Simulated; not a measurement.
**CH₅BrZn: geometry relaxation**

System: CH₅BrZn.
Method: RKS PBE0-D4/def2-SVP.

The input holds or restrains some coordinates. Figures and captions count atoms from 1; the log counts them from 0 in places.

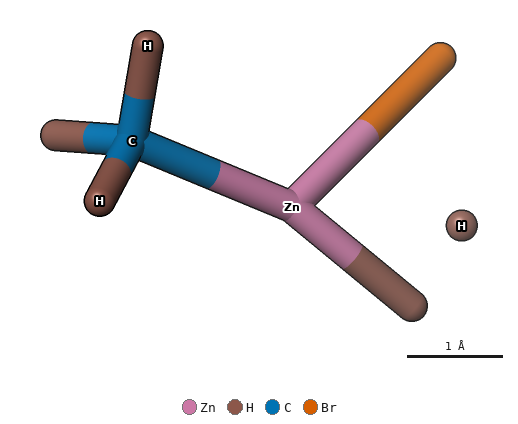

The starting structure (stick view, seen at a tilt). Sticks mark near contacts. Bond lengths as drawn: Br–Zn 2.70 Å, C–H 1.08 Å, C–Zn 2.01 Å and H–Zn 1.70 Å.

**The input**
```yaml
crystal:
  periodic: [false, false, false]
  atoms:
    - {symbol: Zn, position_ang: [-0.264500, -0.376600, -0.375200]}
    - {symbol: H, position_ang: [-0.972100, -1.223900, -1.666300]}
    - {symbol: C, position_ang: [0.447400, 0.058800, 1.451900]}
    - {symbol: H, position_ang: [-0.818000, -0.312400, -2.396300]}
    - {symbol: Br, position_ang: [-0.143000, 1.398700, -2.407100]}
    - {symbol: H, position_ang: [-0.246300, 0.703000, 1.981800]}
    - {symbol: H, position_ang: [1.391400, 0.584300, 1.363200]}
    - {symbol: H, position_ang: [0.605100, -0.831900, 2.048000]}
basis:
  gaussian: {orbitals: def2-SVP}
hamiltonian: {xc: pbe0, dispersion: d4}
relax: {f_tol: 0.04, max_steps: 150, escape_saddle: false, constraints: [{distance: [0, 4]}, {distance: [1, 3]}, {distance: [0, 1]}, {distance: [3, 4]}]}
```

Run as:
```bash
dft run in.yaml --threads 8 --pin off --events-out ev --progress --plain --max-ram 19148MiB
```

**The program's output**
```
Functional definition: PBE0
  name "PBE0"
  cite "Adamo & Barone, J. Chem. Phys. 110, 6158 (1999) doi:10.1063/1.478522"
  cite "Perdew, Burke & Ernzerhof, Phys. Rev. Lett. 77, 3865 (1996) doi:10.1103/PhysRevLett.77.3865"
  parent pbe
  parameter a = 0.25
  parameter kappa = 0.804
  parameter beta = 0.06672455060314922
  exchange = (1 - a)*pbe_x(kappa = kappa, mu = beta*pi^2/3) + a*exact_x
  correlation = pbe_c(beta = beta)
1081 factors; integrals over basis functions are off by at most 2.7e-4 eV
mean field evaluation 1: about -119545.0346 eV, gradient 5.3e1 eV
mean field evaluation 2: about -119537.9277 eV, gradient 7.3e1 eV
mean field evaluation 4: about -119551.2917 eV, gradient 1.7e0 eV
mean field evaluation 8: about -119551.3533 eV, gradient 1.7e-1 eV
mean field evaluation 16: about -119551.3534 eV, gradient 3.5e-5 eV
mean field -119551.35339941 eV, -4393.4312026106 hartree, gradient 3.5e-5 eV, S^2 0.000000; 0 other end points of the search recorded, 0 dependent functions left out
the calculation of the forces begins
reference -119551.35343087 eV, -4393.4312037667 hartree; 38, 38 occupied and 64, 64 virtual orbitals, 1081 factors
relax step   1: F+E_penalty+E_count = -119551.46411863 eV  Δ(F+E_penalty+E_count) = +0.000e0 eV  max|allowed force component| = 1.002e0 eV/Å  Δτ_max = 0.0000 Å  (26 SCF iters, accepted)
  distance Zn 0 - Br 4 held at 2.700939 Å   reaction = +1.8190e-1 eV/Å
  distance H 1 - H 3 held at 1.177913 Å   reaction = +1.0748e0 eV/Å
  distance Zn 0 - H 1 held at 1.698692 Å   reaction = -4.7838e-1 eV/Å
  distance H 3 - Br 4 held at 1.839458 Å   reaction = +1.0164e0 eV/Å
these checks for a lower state are left out or cut short: starts, cluster_reference, orbital_swaps, neighbouring_geometries, increment
1081 factors; integrals over basis functions are off by at most 2.9e-4 eV
mean field -119551.50682995 eV, -4393.4368410787 hartree, gradient 1.1e-5 eV, S^2 0.000000; 0 other end points of the search recorded, 0 dependent functions left out
the calculation of the forces begins
reference -119551.50686146 eV, -4393.4368422370 hartree; 38, 38 occupied and 64, 64 virtual orbitals, 1081 factors
relax step   2: F+E_penalty+E_count = -119551.61794726 eV  Δ(F+E_penalty+E_count) = -1.538e-1 eV  max|allowed force component| = 5.331e-1 eV/Å  Δτ_max = 0.2038 Å  (29 SCF iters, accepted)
  distance Zn 0 - Br 4 held at 2.700939 Å   reaction = +2.1172e-1 eV/Å
  distance H 1 - H 3 held at 1.177913 Å   reaction = +1.1540e0 eV/Å
  distance Zn 0 - H 1 held at 1.698692 Å   reaction = -4.2188e-1 eV/Å
  distance H 3 - Br 4 held at 1.839458 Å   reaction = +8.4291e-1 eV/Å
these checks for a lower state are left out or cut short: starts, cluster_reference, orbital_swaps, neighbouring_geometries, increment
1081 factors; integrals over basis functions are off by at most 2.9e-4 eV
mean field -119551.52877800 eV, -4393.4376476550 hartree, gradient 1.1e-5 eV, S^2 0.000000; 0 other end points of the search recorded, 0 dependent functions left out
the calculation of the forces begins
reference -119551.52880946 eV, -4393.4376488111 hartree; 38, 38 occupied and 64, 64 virtual orbitals, 1081 factors
relax step   3: F+E_penalty+E_count = -119551.64005945 eV  Δ(F+E_penalty+E_count) = -2.211e-2 eV  max|allowed force component| = 8.991e-2 eV/Å  Δτ_max = 0.0517 Å  (31 SCF iters, accepted)
  distance Zn 0 - Br 4 held at 2.700939 Å   reaction = +3.6136e-1 eV/Å
  distance H 1 - H 3 held at 1.177913 Å   reaction = +1.1405e0 eV/Å
  distance Zn 0 - H 1 held at 1.698692 Å   reaction = -1.9037e-1 eV/Å
  distance H 3 - Br 4 held at 1.839458 Å   reaction = +7.2154e-1 eV/Å
these checks for a lower state are left out or cut short: starts, cluster_reference, orbital_swaps, neighbouring_geometries, increment
1081 factors; integrals over basis functions are off by at most 3.0e-4 eV
mean field evaluation 32: about -119551.4707 eV, gradient 1.3e0 eV
mean field -119551.53202805 eV, -4393.4377670921 hartree, gradient 1.2e-5 eV, S^2 0.000000; 0 other end points of the search recorded, 0 dependent functions left out
the calculation of the forces begins
reference -119551.53205951 eV, -4393.4377682482 hartree; 38, 38 occupied and 64, 64 virtual orbitals, 1081 factors
relax step   4: F+E_penalty+E_count = -119551.64291793 eV  Δ(F+E_penalty+E_count) = -2.858e-3 eV  max|allowed force component| = 2.408e-2 eV/Å  Δτ_max = 0.0365 Å  (31 SCF iters, accepted)
  distance Zn 0 - Br 4 held at 2.700939 Å   reaction = +3.9899e-1 eV/Å
  distance H 1 - H 3 held at 1.177913 Å   reaction = +1.1549e0 eV/Å
  distance Zn 0 - H 1 held at 1.698692 Å   reaction = -1.6465e-1 eV/Å
  distance H 3 - Br 4 held at 1.839458 Å   reaction = +6.8844e-1 eV/Å
these checks for a lower state are left out or cut short: starts, cluster_reference, orbital_swaps, neighbouring_geometries, increment
1081 factors; integrals over basis functions are off by at most 3.0e-4 eV
mean field -119551.53365877 eV, -4393.4378270199 hartree, gradient 1.4e-5 eV, S^2 0.000000; 0 other end points of the search recorded, 0 dependent functions left out
the calculation of the forces begins
reference -119551.53369023 eV, -4393.4378281759 hartree; 38, 38 occupied and 64, 64 virtual orbitals, 1081 factors
relax step   5: F+E_penalty+E_count = -119551.64401685 eV  Δ(F+E_penalty+E_count) = -1.099e-3 eV  max|allowed force component| = 1.870e-2 eV/Å  Δτ_max = 0.0420 Å  (29 SCF iters, accepted)
```

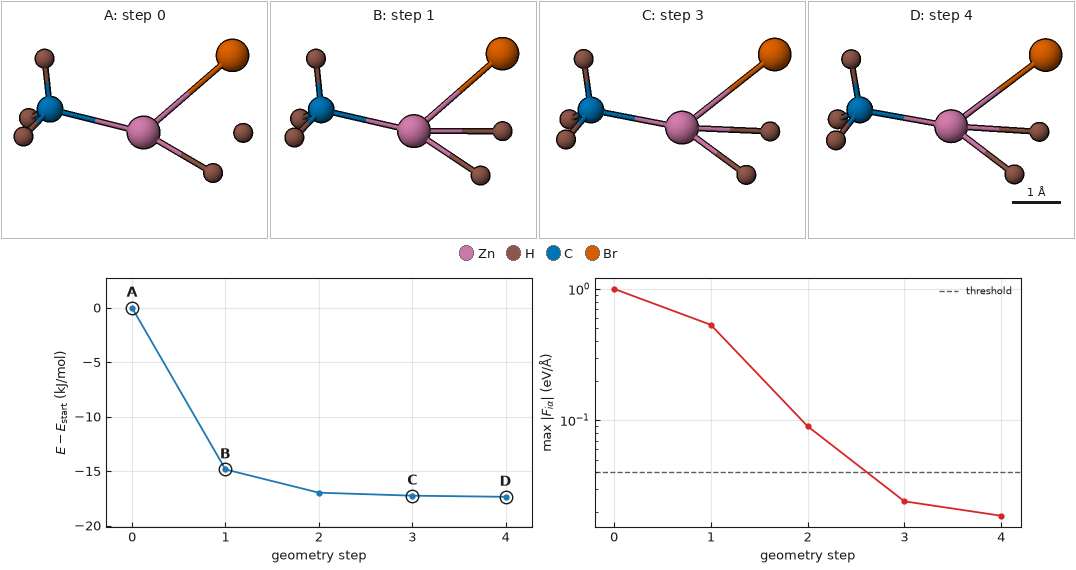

Frames of the restrained relaxation (ball-and-stick view, seen at a tilt) above the curves, on which the letters mark them (the first geometry is step 0 here and step 1 in the log).

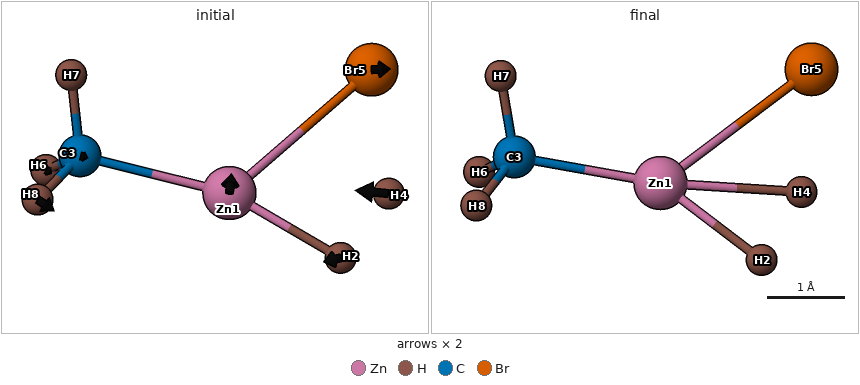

Before (left) and after (right) the restrained relaxation, at one scale (ball-and-stick view, seen at a tilt). The black arrows give the displacements, magnified 2 times. The energy falls by 17.4 kJ/mol in 4 geometry steps. The largest force component goes from 1 to 0.019 eV/Å. The atom that moves furthest after the best rigid fit is H4 (0.23 Å). By element the largest moves are H 0.23 Å, Zn 0.14 Å, Br 0.13 Å, C 0.06 Å. Distances before and after: Zn1–H4 2.097 → 1.854 Å, Zn1–C3 2.009 → 1.938 Å, C3–H6 1.085 → 1.101 Å. Among the angles that change: H2–Zn1–C3 161.3° → 149.2°, C3–Zn1–Br5 121.7° → 129.6°, H2–Zn1–Br5 77.0° → 81.2°. (Atoms are counted from 1 in the order of the input.)

```
  distance Zn 0 - Br 4 held at 2.700939 Å   reaction = +4.0720e-1 eV/Å
  distance H 1 - H 3 held at 1.177913 Å   reaction = +1.1821e0 eV/Å
  distance Zn 0 - H 1 held at 1.698692 Å   reaction = -1.8526e-1 eV/Å
  distance H 3 - Br 4 held at 1.839458 Å   reaction = +6.7285e-1 eV/Å
1081 factors; integrals over basis functions are off by at most 3.0e-4 eV
mean field -119551.53365877 eV, -4393.4378270199 hartree, gradient 1.4e-5 eV, S^2 0.000000; 1 other end points of the search recorded, 0 dependent functions left out
the calculation of the forces begins
reference -119551.53369023 eV, -4393.4378281759 hartree; 38, 38 occupied and 64, 64 virtual orbitals, 1081 factors
Total energy: -119551.64404831 eV, -4393.4418837607 hartree
Atom 0 at    -0.211298    -0.245492    -0.407222 Å, force     0.087859     0.359020    -0.198760 eV/Å
Atom 1 at    -0.941346    -1.268687    -1.549875 Å, force     0.098925     0.871280    -0.755917 eV/Å
Atom 2 at     0.427549     0.043939     1.399142 Å, force     0.018701     0.017201     0.017728 eV/Å
Atom 3 at    -0.754101    -0.290903    -2.179445 Å, force     0.030407    -0.358715     0.500324 eV/Å
Atom 4 at    -0.185151     1.422594    -2.531340 Å, force    -0.217558    -0.876437     0.450315 eV/Å
Atom 5 at    -0.276449     0.687679     1.949164 Å, force     0.000680    -0.005229    -0.002515 eV/Å
Atom 6 at     1.403275     0.553634     1.370719 Å, force    -0.015626    -0.013210    -0.000415 eV/Å
Atom 7 at     0.537519    -0.902764     1.948857 Å, force    -0.003388     0.006090    -0.010760 eV/Å
Dipole moment:    -0.068121    -0.420576     0.334066 e Å
```

**Trajectory as extended XYZ (Å, eV, eV/Å), 5 frames, from step=1 to step=5**
```
8
Properties=species:S:1:pos:R:3:forces:R:3 step=1 energy=-119551.46412
Zn   -0.2645   -0.3766   -0.3752    0.3105   0.6119   0.1562
H    -0.9721   -1.2239   -1.6663   -0.0578   0.4004  -0.7512
C     0.4474    0.0588    1.4519   -0.4766  -0.3967  -1.0017
H    -0.8180   -0.3124   -2.3963    0.4604   0.2033   1.3389
Br   -0.1430    1.3987   -2.4071   -0.3612  -0.8987  -0.0090
H    -0.2463    0.7030    1.9818   -0.4293   0.3339   0.1840
H     1.3914    0.5843    1.3632    0.4955   0.2773  -0.1950
H     0.6051   -0.8319    2.0480    0.0585  -0.5313   0.2778
8
Properties=species:S:1:pos:R:3:forces:R:3 step=2 energy=-119551.61795
Zn   -0.2593   -0.3480   -0.4090    0.3160   0.5202   0.3555
H    -0.9841   -1.2812   -1.6294    0.1597   0.8373  -0.6033
C     0.4297    0.0467    1.4091   -0.2303  -0.1941  -0.5331
H    -0.7516   -0.2808   -2.2062    0.0487  -0.2174   0.4816
Br   -0.1354    1.4376   -2.4317   -0.2885  -0.9517   0.3128
H    -0.2724    0.7005    1.9411   -0.1130   0.0817   0.0201
H     1.3837    0.5790    1.3133    0.1135   0.0693  -0.0566
H     0.5893   -0.8538    2.0128   -0.0060  -0.1453   0.0229
8
Properties=species:S:1:pos:R:3:forces:R:3 step=3 energy=-119551.64006
Zn   -0.2349   -0.3040   -0.3969    0.1151   0.3738  -0.1183
H    -0.9656   -1.2756   -1.5834    0.1488   0.8684  -0.6665
C     0.4252    0.0421    1.3967   -0.0327  -0.0462  -0.0899
H    -0.7456   -0.2823   -2.1772    0.0152  -0.2973   0.4548
Br   -0.1498    1.4344   -2.4623   -0.2533  -0.9144   0.3777
H    -0.2843    0.6946    1.9289    0.0203  -0.0031   0.0162
H     1.3875    0.5706    1.3140   -0.0082  -0.0046   0.0419
H     0.5675   -0.8798    1.9801   -0.0052   0.0233  -0.0159
8
Properties=species:S:1:pos:R:3:forces:R:3 step=4 energy=-119551.64292
Zn   -0.2220   -0.2761   -0.4007    0.0797   0.3568  -0.2024
H    -0.9564   -1.2714   -1.5651    0.1361   0.8684  -0.7125
C     0.4257    0.0420    1.3961    0.0163   0.0107   0.0042
H    -0.7471   -0.2870   -2.1771    0.0085  -0.3247   0.4771
Br   -0.1666    1.4294   -2.4943   -0.2315  -0.8975   0.4125
H    -0.2813    0.6906    1.9366    0.0105  -0.0084   0.0072
H     1.3941    0.5636    1.3399   -0.0166  -0.0160   0.0241
H     0.5535   -0.8911    1.9645   -0.0030   0.0108  -0.0103
8
Properties=species:S:1:pos:R:3:forces:R:3 step=5 energy=-119551.64402
Zn   -0.2113   -0.2455   -0.4072    0.0879   0.3590  -0.1988
H    -0.9413   -1.2687   -1.5499    0.0989   0.8713  -0.7559
C     0.4275    0.0439    1.3991    0.0187   0.0172   0.0177
H    -0.7541   -0.2909   -2.1794    0.0304  -0.3587   0.5003
Br   -0.1852    1.4226   -2.5313   -0.2176  -0.8764   0.4503
H    -0.2764    0.6877    1.9492    0.0007  -0.0052  -0.0025
H     1.4033    0.5536    1.3707   -0.0156  -0.0132  -0.0004
H     0.5375   -0.9028    1.9489   -0.0034   0.0061  -0.0108
```

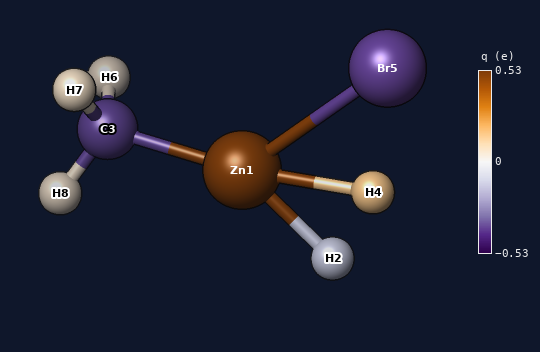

Mulliken charges, as the colour of each atom (ball-and-stick view, seen at a tilt; atoms are numbered from 1 in the order of the input; Mulliken charges depend strongly on the basis). By element: Zn +0.50, H −0.11 to +0.16, C −0.37 and Br −0.38 e.

**Key numbers**

```tsv
quantity	value
outcome	converged under the restraints of the input
total energy	−119551.6440 eV
mean-field energy	−119551.5337 eV
dispersion energy	−0.1104 eV
SCF solution under orbital rotations	stable
largest force (length of the vector) at the end, held atoms and coordinates included	1.158 eV/Å
dipole moment	2.60 D
hardware	8 threads of Intel Xeon, 31 GiB of memory available, shared host
wall time	3.4 s (CPU time 21 s)
peak memory	0.27 GiB
```
